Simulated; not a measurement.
**Run report: CH$_{3}$F$_{2}$Si (charge −1), single-point calculation**

System: CH$_{3}$F$_{2}$Si, charge −1.
Method: RKS PBE0-D4/def2-TZVPPD.

The geometry comes from this level: PBE0-D4/def2-TZVPD.

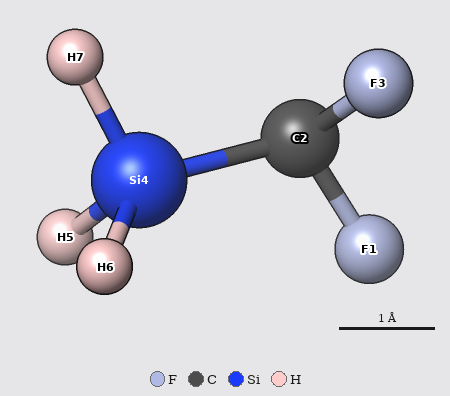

The structure (ball-and-stick view, seen at a tilt; atoms are numbered from 1 in the order of the input).

### Input
```yaml
crystal:
  periodic: [false, false, false]
  atoms:
    - {symbol: F, position_ang: [0.152694, -1.744378, 1.071914]}
    - {symbol: C, position_ang: [1.003299, -0.868249, 0.343393]}
    - {symbol: F, position_ang: [2.045242, -0.606837, 1.275003]}
    - {symbol: Si, position_ang: [0.107882, 0.707808, -0.140187]}
    - {symbol: H, position_ang: [-0.961811, 0.316283, -1.116074]}
    - {symbol: H, position_ang: [-0.606595, 1.735763, 0.760677]}
    - {symbol: H, position_ang: [1.092104, 1.550753, -0.895573]}
basis:
  gaussian: {orbitals: "def2-TZVPPD.json"}
total_charge: -1
hamiltonian: {xc: pbe0, dispersion: d4}
output: {orbitals: {seedname: orbitals}}
```

Run on 2 threads of Arm Neoverse V2, 23 GiB of memory available, shared host.

Launch command:
```bash
dft run in.yaml --threads 2 --pin off --events-out ev --progress --plain --max-ram 4352MiB
```

### What the program printed
```
Functional definition: PBE0
  name "PBE0"
  cite "Adamo & Barone, J. Chem. Phys. 110, 6158 (1999) doi:10.1063/1.478522"
  cite "Perdew, Burke & Ernzerhof, Phys. Rev. Lett. 77, 3865 (1996) doi:10.1103/PhysRevLett.77.3865"
  parent pbe
  parameter a = 0.25
  parameter kappa = 0.804
  parameter beta = 0.06672455060314922
  exchange = (1 - a)*pbe_x(kappa = kappa, mu = beta*pi^2/3) + a*exact_x
  correlation = pbe_c(beta = beta)
1067 factors; their error is unknown
mean field evaluation 1: about -14387.2855 eV, gradient 2.8e1 eV
mean field evaluation 2: about -14386.5490 eV, gradient 4.0e1 eV
mean field evaluation 4: about -14389.1859 eV, gradient 8.2e-1 eV
mean field evaluation 8: about -14389.1885 eV, gradient 2.9e-2 eV
mean field evaluation 16: about -14389.2191 eV, gradient 9.5e-5 eV
mean field -14389.21908168 eV, -528.7940478888 hartree, gradient 2.7e-5 eV, S^2 0.000000; 0 other end points of the search recorded, 0 dependent functions left out
reference -14389.21912403 eV, -528.7940494452 hartree; 21, 21 occupied and 195, 195 virtual orbitals, 1067 factors
Total energy: -14389.32916695 eV, -528.7980934477 hartree
```

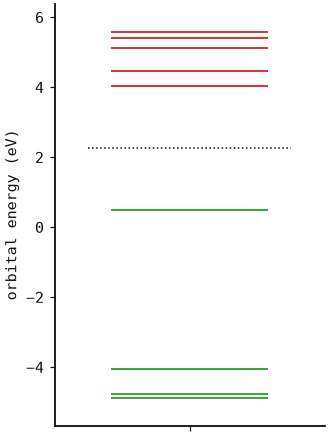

Orbital energies near the frontier; the dotted line parts filled from empty levels, and levels within 0.02 eV of each other stand side by side. Highest filled 0.50 eV, lowest empty 4.03 eV, 3.53 eV apart.

### Results in brief

- outcome: converged
- total energy: −14389.3292 eV
- mean-field energy: −14389.2191 eV
- dispersion energy: −0.1100 eV
- SCF solution under orbital rotations: stable
- HOMO: 0.50 eV
- LUMO: 4.03 eV
- wall time: 3.1 s (CPU time 5.9 s)
- peak memory: 0.48 GiB

### Remarks

The highest filled orbital lies above zero: either the extra electron isn't bound at this level, or the self-interaction error of the functional lifts the level.
